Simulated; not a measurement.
H₂O: geometry relaxation

The run: geometry relaxation of H₂O. Method and program: RKS PBE0-D4/def2-TZVP.

Figures and captions count atoms from 1; the log counts them from 0 in places.

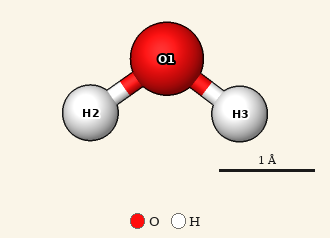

**Figure 1.** The structure as given in the input (ball-and-stick view, seen on its broad side; atoms are numbered from 1 in the order of the input).

Results in brief:

| quantity | value |
| --- | --- |
| outcome | converged |
| total energy | −2078.3373 eV |
| mean-field energy | −2078.3331 eV |
| dispersion energy | −0.0043 eV |
| SCF solution under orbital rotations | stable |
| largest force (length of the vector) at the end | under 0.001 eV/Å |
| dipole moment | 2.07 D |
| hardware | 8 threads of Arm Neoverse N1, 23 GiB of memory available, shared host |
| wall time | 0.75 s (CPU time 3.1 s) |
| peak memory | 0.49 GiB |

The input:
```yaml
crystal:
  periodic: [false, false, false]
  atoms:
    - {symbol: O, position_ang: [0.750991, -0.190042, -1.699133]}
    - {symbol: H, position_ang: [1.155710, 0.654387, -1.383766]}
    - {symbol: H, position_ang: [0.414907, -0.035438, -2.586128]}
basis:
  gaussian: {orbitals: def2-TZVP}
hamiltonian: {xc: pbe0, dispersion: d4}
relax: {f_tol: 0.005, max_steps: 200}
```

Launch command:
```bash
dft run in.yaml --threads 8 --pin off --events-out ev --progress --plain --max-ram 19148MiB
```

What the program printed:
```
Functional definition: PBE0
  name "PBE0"
  cite "Adamo & Barone, J. Chem. Phys. 110, 6158 (1999) doi:10.1063/1.478522"
  cite "Perdew, Burke & Ernzerhof, Phys. Rev. Lett. 77, 3865 (1996) doi:10.1103/PhysRevLett.77.3865"
  parent pbe
  parameter a = 0.25
  parameter kappa = 0.804
  parameter beta = 0.06672455060314922
  exchange = (1 - a)*pbe_x(kappa = kappa, mu = beta*pi^2/3) + a*exact_x
  correlation = pbe_c(beta = beta)
239 factors; their error is unknown
mean field evaluation 1: about -2074.4069 eV, gradient 5.0e1 eV
mean field evaluation 2: about -2069.3730 eV, gradient 7.3e1 eV
mean field evaluation 4: about -2078.3034 eV, gradient 1.8e-1 eV
mean field evaluation 8: about -2078.3070 eV, gradient 1.4e-3 eV
mean field -2078.30698045 eV, -76.3763728043 hartree, gradient 4.2e-5 eV, S^2 0.000000; 0 other end points of the search recorded, 0 dependent functions left out
the calculation of the forces begins
reference -2078.30699470 eV, -76.3763733283 hartree; 5, 5 occupied and 38, 38 virtual orbitals, 239 factors
relax step   1: F+E_penalty+E_count = -2078.31126740 eV  Δ(F+E_penalty+E_count) = +0.000e0 eV  max|allowed force component| = 1.136e0 eV/Å  Δτ_max = 0.0000 Å  (21 SCF iters, accepted)
these checks for a lower state are left out or cut short: starts, cluster_reference, orbital_swaps, neighbouring_geometries, increment
239 factors; their error is unknown
mean field evaluation 16: about -2078.3313 eV, gradient 2.5e-1 eV
mean field -2078.33138333 eV, -76.3772695937 hartree, gradient 1.2e-5 eV, S^2 0.000000; 0 other end points of the search recorded, 0 dependent functions left out
the calculation of the forces begins
reference -2078.33139736 eV, -76.3772701092 hartree; 5, 5 occupied and 38, 38 virtual orbitals, 239 factors
relax step   2: F+E_penalty+E_count = -2078.33564153 eV  Δ(F+E_penalty+E_count) = -2.437e-2 eV  max|allowed force component| = 2.465e-1 eV/Å  Δτ_max = 0.0207 Å  (27 SCF iters, accepted)
these checks for a lower state are left out or cut short: starts, cluster_reference, orbital_swaps, neighbouring_geometries, increment
239 factors; their error is unknown
mean field -2078.33306251 eV, -76.3773313026 hartree, gradient 1.2e-5 eV, S^2 0.000000; 0 other end points of the search recorded, 0 dependent functions left out
the calculation of the forces begins
reference -2078.33307653 eV, -76.3773318179 hartree; 5, 5 occupied and 38, 38 virtual orbitals, 239 factors
relax step   3: F+E_penalty+E_count = -2078.33732011 eV  Δ(F+E_penalty+E_count) = -1.679e-3 eV  max|allowed force component| = 2.758e-2 eV/Å  Δτ_max = 0.0086 Å  (27 SCF iters, accepted)
these checks for a lower state are left out or cut short: starts, cluster_reference, orbital_swaps, neighbouring_geometries, increment
239 factors; their error is unknown
mean field evaluation 32: about -2078.3330 eV, gradient 2.6e-1 eV
mean field -2078.33307669 eV, -76.3773318236 hartree, gradient 1.2e-5 eV, S^2 0.000000; 0 other end points of the search recorded, 0 dependent functions left out
the calculation of the forces begins
reference -2078.33309070 eV, -76.3773323384 hartree; 5, 5 occupied and 38, 38 virtual orbitals, 239 factors
relax step   4: F+E_penalty+E_count = -2078.33733252 eV  Δ(F+E_penalty+E_count) = -1.241e-5 eV  max|allowed force component| = 2.481e-4 eV/Å  Δτ_max = 0.0006 Å  (27 SCF iters, accepted)
```

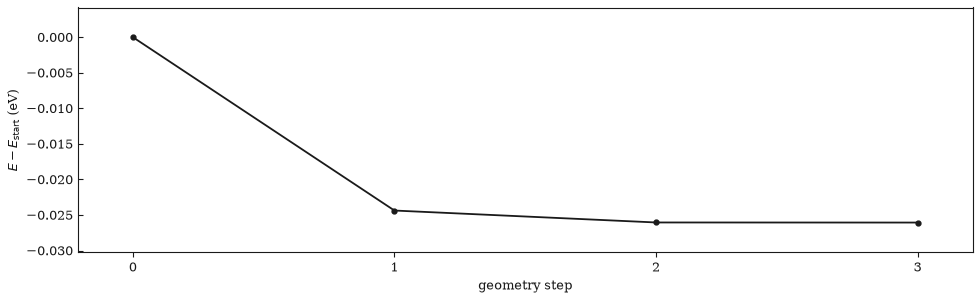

**Figure 2.** Progress of the relaxation, step by step (the first geometry is step 0 here and step 1 in the log).

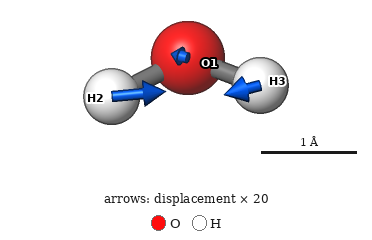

**Figure 3.** The starting structure with the displacements as blue arrows, magnified 20 times (ball-and-stick view, seen at a tilt). The two geometries are laid on each other by the best rigid fit. The atom that moves furthest after the best rigid fit is H2 (0.029 Å). By element the largest moves are H 0.029 Å, O 0.011 Å. Distances before and after: O1–H2 0.988 → 0.960 Å. Among the angles that change: H2–O1–H3 107.5° → 105.1°. The energy falls by 0.026 eV in 3 geometry steps. Largest force component: 1.1 eV/Å at the start, 0.00025 eV/Å at the end. (Atoms are counted from 1 in the order of the input.)

```
239 factors; their error is unknown
mean field -2078.33307669 eV, -76.3773318236 hartree, gradient 1.2e-5 eV, S^2 0.000000; 1 other end points of the search recorded, 0 dependent functions left out
the calculation of the forces begins
reference -2078.33309070 eV, -76.3773323384 hartree; 5, 5 occupied and 38, 38 virtual orbitals, 239 factors
Total energy: -2078.33734653 eV, -76.3774887374 hartree
Atom 0 at     0.755187    -0.190195    -1.689358 Å, force    -0.000010     0.000178    -0.000153 eV/Å
Atom 1 at     1.141996     0.640807    -1.405432 Å, force    -0.000094    -0.000167    -0.000095 eV/Å
Atom 2 at     0.424425    -0.021705    -2.574236 Å, force     0.000104    -0.000011     0.000248 eV/Å
Dipole moment:     0.020667     0.368540    -0.221587 e Å
```

Trajectory as extended XYZ (Å, eV, eV/Å), 4 frames, from step=1 to step=4:
```
3
Properties=species:S:1:pos:R:3:forces:R:3 step=1 energy=-2078.31127
O     0.7510   -0.1900   -1.6991    0.5277   0.9371   0.5310
H     1.1557    0.6544   -1.3838   -0.6448  -1.1357  -0.6556
H     0.4149   -0.0354   -2.5861    0.1171   0.1986   0.1246
3
Properties=species:S:1:pos:R:3:forces:R:3 step=2 energy=-2078.33564
O     0.7544   -0.1882   -1.6927    0.1235   0.1657   0.1633
H     1.1459    0.6437   -1.3986   -0.1544  -0.2465  -0.1755
H     0.4214   -0.0266   -2.5777    0.0309   0.0808   0.0122
3
Properties=species:S:1:pos:R:3:forces:R:3 step=3 energy=-2078.33732
O     0.7552   -0.1907   -1.6891    0.0017   0.0276  -0.0162
H     1.1419    0.6410   -1.4057   -0.0057  -0.0184   0.0002
H     0.4245   -0.0214   -2.5742    0.0040  -0.0092   0.0159
3
Properties=species:S:1:pos:R:3:forces:R:3 step=4 energy=-2078.33733
O     0.7552   -0.1902   -1.6894    0.0000   0.0002  -0.0002
H     1.1420    0.6408   -1.4054   -0.0001  -0.0002  -0.0001
H     0.4244   -0.0217   -2.5742    0.0001   0.0000   0.0002
```

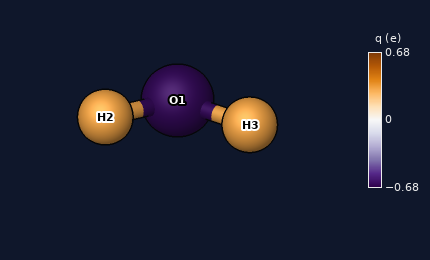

**Figure 4.** Mulliken charges, as the colour of each atom (ball-and-stick view, seen at an oblique angle; atoms are numbered from 1 in the order of the input; Mulliken charges depend strongly on the basis). By element: O −0.65 and H +0.32 e.
